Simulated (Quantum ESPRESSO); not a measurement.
## SrCrO3 with and without spin polarisation

Aim: the moments that SrCrO3 holds when they start parallel.

Method: PBE with U = 3.5 eV on Cr d (ortho-atomic projectors); plane waves with GBRV 1.5 PBE potentials, no spin-orbit coupling, in Quantum ESPRESSO 7.5.

## Step 1: Set-up

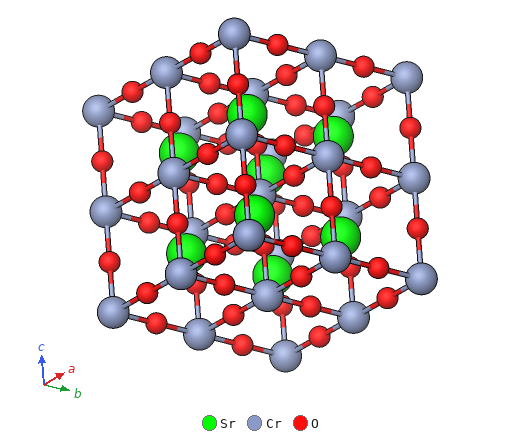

The starting structure, seen from a free direction (strontium green, chromium light blue, oxygen red). 2×2×2 cells are drawn. Some periodic images of atoms are drawn too.

As a file:

```cif
data_structure
_symmetry_space_group_name_H-M 'Pm-3m'
_symmetry_Int_Tables_number 221
_cell_length_a 3.8932
_cell_length_b 3.8932
_cell_length_c 3.8932
_cell_angle_alpha 90.000
_cell_angle_beta 90.000
_cell_angle_gamma 90.000
_cell_volume 59.01
loop_
_atom_site_label
_atom_site_type_symbol
_atom_site_symmetry_multiplicity
_atom_site_Wyckoff_symbol
_atom_site_fract_x
_atom_site_fract_y
_atom_site_fract_z
_atom_site_occupancy
Sr1 Sr 1 b 0.50000 0.50000 0.50000 1
Cr1 Cr 1 a 0.00000 0.00000 0.00000 1
O1 O 3 d 0.50000 0.00000 0.00000 1
```

The cell comes from Materials Project 2023-11-01, a database of computed structures, and need not be the stable phase.

## Step 2: Run 1 (ferro +)

The signs are those of the starting moments on the seeded atoms, the atoms that are given a moment.

The input, pw.in:

```
&CONTROL
  calculation = 'scf'
  prefix = 'pwscf'
  outdir = './tmp'
  pseudo_dir = './pseudo'
  disk_io = 'nowf'
  tprnfor = .true.
  tstress = .true.
/
&SYSTEM
  ibrav = 0
  nat = 5
  ntyp = 3
  ecutwfc = 40
  ecutrho = 280
  nbnd = 32
  occupations = 'smearing'
  smearing = 'fd'
  degauss = 0.00367493
  nspin = 2
  starting_magnetization(1) = 0
  starting_magnetization(2) = 0.2143
  starting_magnetization(3) = 0
/
&ELECTRONS
  conv_thr = 1d-08
  electron_maxstep = 150
  mixing_beta = 0.3
/
ATOMIC_SPECIES
Sr     87.6200 sr_pbe_v1.uspp.F.UPF
Cr     51.9961 cr_pbe_v1.5.uspp.F.UPF
O      15.9990 o_pbe_v1.2.uspp.F.UPF
CELL_PARAMETERS angstrom
   3.8932040000    0.0000000000    0.0000000000
   0.0000000000    3.8932040000    0.0000000000
   0.0000000000    0.0000000000    3.8932040000
ATOMIC_POSITIONS crystal
Sr      0.5000000000    0.5000000000    0.5000000000
Cr      0.0000000000    0.0000000000    0.0000000000
O       0.5000000000    0.0000000000    0.0000000000
O       0.0000000000    0.5000000000    0.0000000000
O       0.0000000000    0.0000000000    0.5000000000
K_POINTS automatic
6 6 6 0 0 0
HUBBARD {ortho-atomic}
U Cr-3d 3.5000
```

On the command line:

```sh
$ OMP_NUM_THREADS=1 mpirun -n 2 pw.x -nk 2 -in pw.in > pw.out
```

What it wrote:

```text
Program PWSCF v.7.5 starts

     Message from routine setup:
     using ibrav=0 with symmetry is DISCOURAGED, use correct ibrav instead

     K-points division:     npool     =       2
     Subspace diagonalization in iterative solution of the eigenvalue problem:

     G-vector sticks info
     --------------------
     sticks:   dense  smooth     PW     G-vecs:    dense   smooth      PW
     Sum        1201     681    221                31439    13613    2373

     Using Slab Decomposition

     bravais-lattice index     =            0
     lattice parameter (alat)  =       7.3571  a.u.
     unit-cell volume          =     398.2154 (a.u.)^3
     number of atoms/cell      =            5
     number of atomic types    =            3
     number of electrons       =        42.00
     number of Kohn-Sham states=           32
     kinetic-energy cutoff     =      40.0000  Ry
     charge density cutoff     =     280.0000  Ry
     scf convergence threshold =      1.0E-08
     mixing beta               =       0.3000
     number of iterations used =            8  plain     mixing
     Exchange-correlation= SLA  PW   PBE  PBE
                           (   1   4   3   4   0   0   0)
     Hubbard projectors: ortho-atomic
     Hubbard parameters of DFT+U (Dudarev formulation) in eV:
     U(Cr-3d) =  3.5000

     Internal variables: lda_plus_u =T, lda_plus_u_kind = 0

     Internal variables: orbital_resolved =F, hub_pot_fix =F, apply_U = F

     celldm(1)=   7.357089  celldm(2)=   0.000000  celldm(3)=   0.000000
     celldm(4)=   0.000000  celldm(5)=   0.000000  celldm(6)=   0.000000

     crystal axes: (cart. coord. in units of alat)
               a(1) = (   1.000000   0.000000   0.000000 )
               a(2) = (   0.000000   1.000000   0.000000 )
               a(3) = (   0.000000   0.000000   1.000000 )

     reciprocal axes: (cart. coord. in units 2 pi/alat)
               b(1) = (  1.000000  0.000000  0.000000 )
               b(2) = (  0.000000  1.000000  0.000000 )
               b(3) = (  0.000000  0.000000  1.000000 )

     PseudoPot. # 1 for Sr read from file:
     sr_pbe_v1.uspp.F.UPF
     Pseudo is Ultrasoft + core correction, Zval = 10.0
     Generated by new atomic code, or converted to UPF format
     Using radial grid of  883 points,  6 beta functions with:
                l(1) =   0
                l(2) =   0
                l(3) =   1
                l(4) =   1
                l(5) =   2
                l(6) =   2
     Q(r) pseudized with  6 coefficients,  rinner =    1.400   1.400   1.400
                                                       1.400   1.400

     PseudoPot. # 2 for Cr read from file:
     cr_pbe_v1.5.uspp.F.UPF
     Pseudo is Ultrasoft + core correction, Zval = 14.0
     Generated by new atomic code, or converted to UPF format
     Using radial grid of  857 points,  6 beta functions with:
                l(1) =   0
                l(2) =   0
                l(3) =   1
                l(4) =   1
                l(5) =   2
                l(6) =   2
     Q(r) pseudized with  8 coefficients,  rinner =    0.950   0.950   0.950
                                                       0.950   0.950

     PseudoPot. # 3 for O  read from file:
     o_pbe_v1.2.uspp.F.UPF
     Pseudo is Ultrasoft + core correction, Zval =  6.0
     Generated by new atomic code, or converted to UPF format
     Using radial grid of  737 points,  5 beta functions with:
                l(1) =   0
                l(2) =   0
                l(3) =   1
                l(4) =   1
                l(5) =   2
     Q(r) pseudized with  8 coefficients,  rinner =    0.900   0.900   0.900
                                                       0.900   0.900

     atomic species   valence    mass     pseudopotential
     Sr               10.00    87.62000     Sr( 1.00)
     Cr               14.00    51.99610     Cr( 1.00)
     O                 6.00    15.99900     O ( 1.00)

     Starting magnetic structure
     atomic species   magnetization
     Sr              0.000
     Cr              0.214
     O               0.000

     48 Sym. Ops., with inversion, found

   Cartesian axes

     site n.     atom                  positions (alat units)
         1        Sr     tau(   1) = (   0.5000000   0.5000000   0.5000000  )
         2        Cr     tau(   2) = (   0.0000000   0.0000000   0.0000000  )
         3        O      tau(   3) = (   0.5000000   0.0000000   0.0000000  )
         4        O      tau(   4) = (   0.0000000   0.5000000   0.0000000  )
         5        O      tau(   5) = (   0.0000000   0.0000000   0.5000000  )

     number of k points=    20  Fermi-Dirac smearing, width (Ry)=  0.0037
                       cart. coord. in units 2pi/alat
        k(    1) = (   0.0000000   0.0000000   0.0000000), wk =   0.0046296
        k(    2) = (   0.0000000   0.0000000   0.1666667), wk =   0.0277778
        k(    3) = (   0.0000000   0.0000000   0.3333333), wk =   0.0277778
        k(    4) = (   0.0000000   0.0000000  -0.5000000), wk =   0.0138889
        k(    5) = (   0.0000000   0.1666667   0.1666667), wk =   0.0555556
        [... 15 further k-points ...]

     Dense  grid:    31439 G-vectors     FFT dimensions: (  40,  40,  40)

     Smooth grid:    13613 G-vectors     FFT dimensions: (  30,  30,  30)

     Check: negative core charge=   -0.000005
     Generating pointlists ...
     new r_m :   0.2917 (alat units)  2.1459 (a.u.) for type    1
     new r_m :   0.2063 (alat units)  1.5174 (a.u.) for type    2
     new r_m :   0.2063 (alat units)  1.5174 (a.u.) for type    3

     Initial potential from superposition of free atoms

     starting charge      40.9663, renormalised to      42.0000

     negative rho (up, down):  3.393E-02 3.351E-02

     STARTING HUBBARD OCCUPATIONS:

     =================== HUBBARD OCCUPATIONS ===================
     ------------------------ ATOM    2 ------------------------
     Tr[ns(  2)] (up, down, total) =   3.40000  0.00000  3.40000
     Atomic magnetic moment for atom   2 =   3.40000
     [... lines left out ...]
     Number of occupied Hubbard levels =    3.4000

     Atomic wfc used for Hubbard projectors are orthogonalized

     Starting wfcs are   35 randomized atomic wfcs

     Self-consistent Calculation

     iteration #  1     ecut=    40.00 Ry     beta= 0.30
     Davidson diagonalization with overlap
     ethr =  1.00E-02,  avg # of iterations =  3.6

     =================== HUBBARD OCCUPATIONS ===================
     ------------------------ ATOM    2 ------------------------
     Tr[ns(  2)] (up, down, total) =   2.56971  0.39853  2.96824
     Atomic magnetic moment for atom   2 =   2.17119
     [... lines left out ...]
     Number of occupied Hubbard levels =    2.9682

     negative rho (up, down):  3.349E-02 3.375E-02

     total energy              =    -342.33355875 Ry
     estimated scf accuracy    <       1.87540218 Ry

     total magnetization       =     2.00 Bohr mag/cell
     absolute magnetization    =     2.31 Bohr mag/cell

     iteration #  2     ecut=    40.00 Ry     beta= 0.30
     Davidson diagonalization with overlap
     ethr =  4.47E-03,  avg # of iterations =  1.9

     negative rho (up, down):  3.314E-02 3.388E-02

     total energy              =    -342.55474335 Ry
     estimated scf accuracy    <       1.17912039 Ry

     total magnetization       =     2.80 Bohr mag/cell
     absolute magnetization    =     3.10 Bohr mag/cell

     iteration #  3     ecut=    40.00 Ry     beta= 0.30
     Davidson diagonalization with overlap
     ethr =  2.81E-03,  avg # of iterations =  1.1

     negative rho (up, down):  3.299E-02 3.439E-02

     total energy              =    -342.72340515 Ry
     estimated scf accuracy    <       0.19719655 Ry

     total magnetization       =     2.00 Bohr mag/cell
     absolute magnetization    =     2.47 Bohr mag/cell

     [... further iterations left out ...]

     iteration # 10     ecut=    40.00 Ry     beta= 0.30
     Davidson diagonalization with overlap
     ethr =  7.04E-08,  avg # of iterations =  1.0

     negative rho (up, down):  3.334E-02 3.621E-02

     total energy              =    -342.75940665 Ry
     estimated scf accuracy    <       0.00001553 Ry

     total magnetization       =     2.00 Bohr mag/cell
     absolute magnetization    =     2.87 Bohr mag/cell

     iteration # 11     ecut=    40.00 Ry     beta= 0.30
     Davidson diagonalization with overlap
     ethr =  3.70E-08,  avg # of iterations =  1.0

     negative rho (up, down):  3.334E-02 3.622E-02

     total energy              =    -342.75940798 Ry
     estimated scf accuracy    <       0.00000094 Ry

     total magnetization       =     2.00 Bohr mag/cell
     absolute magnetization    =     2.87 Bohr mag/cell

     iteration # 12     ecut=    40.00 Ry     beta= 0.30
     Davidson diagonalization with overlap
     ethr =  2.24E-09,  avg # of iterations =  2.0

     negative rho (up, down):  3.334E-02 3.622E-02

     total energy              =    -342.75940847 Ry
     estimated scf accuracy    <       0.00000002 Ry

     total magnetization       =     2.00 Bohr mag/cell
     absolute magnetization    =     2.87 Bohr mag/cell

     iteration # 13     ecut=    40.00 Ry     beta= 0.30
     Davidson diagonalization with overlap
     ethr =  3.61E-11,  avg # of iterations =  3.1

     negative rho (up, down):  3.334E-02 3.622E-02

     Magnetic moment per site  (integrated on atomic sphere of radius R)
     atom   1 (R=0.292)  charge=  7.5910  magn=  0.0002
     atom   2 (R=0.206)  charge= 10.7000  magn=  2.0195
     atom   3 (R=0.206)  charge=  5.3584  magn= -0.1307
     atom   4 (R=0.206)  charge=  5.3584  magn= -0.1307
     atom   5 (R=0.206)  charge=  5.3584  magn= -0.1307

     End of self-consistent calculation

     =================== HUBBARD OCCUPATIONS ===================
     ------------------------ ATOM    2 ------------------------
     Tr[ns(  2)] (up, down, total) =   3.24582  0.78655  4.03236
     Atomic magnetic moment for atom   2 =   2.45927
     [... lines left out ...]
     Number of occupied Hubbard levels =    4.0324

     [... lines left out ...]
     the Fermi energy is    10.0989 ev

!    total energy              =    -342.75940858 Ry
     estimated scf accuracy    <          9.8E-09 Ry
     smearing contrib. (-TS)   =      -0.00273315 Ry
     internal energy E=F+TS    =    -342.75667542 Ry

     The total energy is F=E-TS. E is the sum of the following terms:
     one-electron contribution =    -129.09343606 Ry
     hartree contribution      =      87.39339085 Ry
     xc contribution           =     -62.74026795 Ry
     ewald contribution        =    -238.50363424 Ry
     Hubbard energy            =       0.18727196 Ry

     total magnetization       =     2.00 Bohr mag/cell
     absolute magnetization    =     2.87 Bohr mag/cell

     convergence has been achieved in  13 iterations

     negative rho (up, down):  3.334E-02 3.622E-02

     Forces acting on atoms (cartesian axes, Ry/au):

     atom    1 type  1   force =     0.00000000    0.00000000    0.00000000
     atom    2 type  2   force =     0.00000000    0.00000000    0.00000000
     atom    3 type  3   force =     0.00000000    0.00000000    0.00000000
     atom    4 type  3   force =     0.00000000    0.00000000    0.00000000
     atom    5 type  3   force =     0.00000000    0.00000000    0.00000000

     Total force =     0.000000     Total SCF correction =     0.000000

     Computing stress (Cartesian axis) and pressure

     negative rho (up, down):  3.334E-02 3.622E-02
          total   stress  (Ry/bohr**3)                   (kbar)     P=      -15.35
  -0.00010438   0.00000000   0.00000000          -15.35        0.00        0.00
   0.00000000  -0.00010438   0.00000000            0.00      -15.35        0.00
   0.00000000   0.00000000  -0.00010438            0.00        0.00      -15.35

=------------------------------------------------------------------------------=
   JOB DONE.
=------------------------------------------------------------------------------=
```

Elapsed: 28 s, on 2 MPI ranks of Arm Neoverse V2, shared host; peak memory 0.25 GiB.

Spin moment in the atom's sphere by atom:

| atom | spin moment in the atom's sphere (μB) |
| --- | --- |
| Sr1 | 0.00 |
| Cr2 | 2.02 |
| O3 | -0.13 |
| O4 | -0.13 |
| O5 | -0.13 |

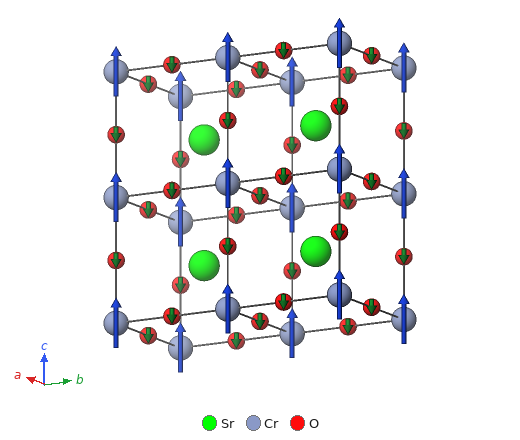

Spin moment in the atom's sphere as arrows, the longest 2.02 μB. Up and down stand for the sign. Arrows give size and sign along the axis of quantisation, drawn up and down the page. Each arrow also spans its atom, so small moments look longer than they are. The two directions have two colours. 1×2×2 cells are drawn. Some periodic images of atoms are drawn too.

Numbers from this step:

- smearing term TS: 0.03719 eV
- pressure: -1.535 GPa
- magnetization: 2 μB
- absolute magnetization: 2.87 μB
- final state: ferromagnetic

[end of part 1 of 2]

[Logs and program files are shortened in this print: banners, set-up blocks, solver, clock and traceback lines can be left out without a mark of their own.]

[Logs are printed without paths, hosts, clocks, repeated set-up lines and the standing remarks that a program may print on its own settings, such as how far it seeks lower states.]

[Hosts, paths, dates, database ids (printed as entryN), source tags and the programs' standing remarks are cut or masked in the printed files.]

[Where a cell is said to come from a database of computed structures, the database is the Materials Project.]
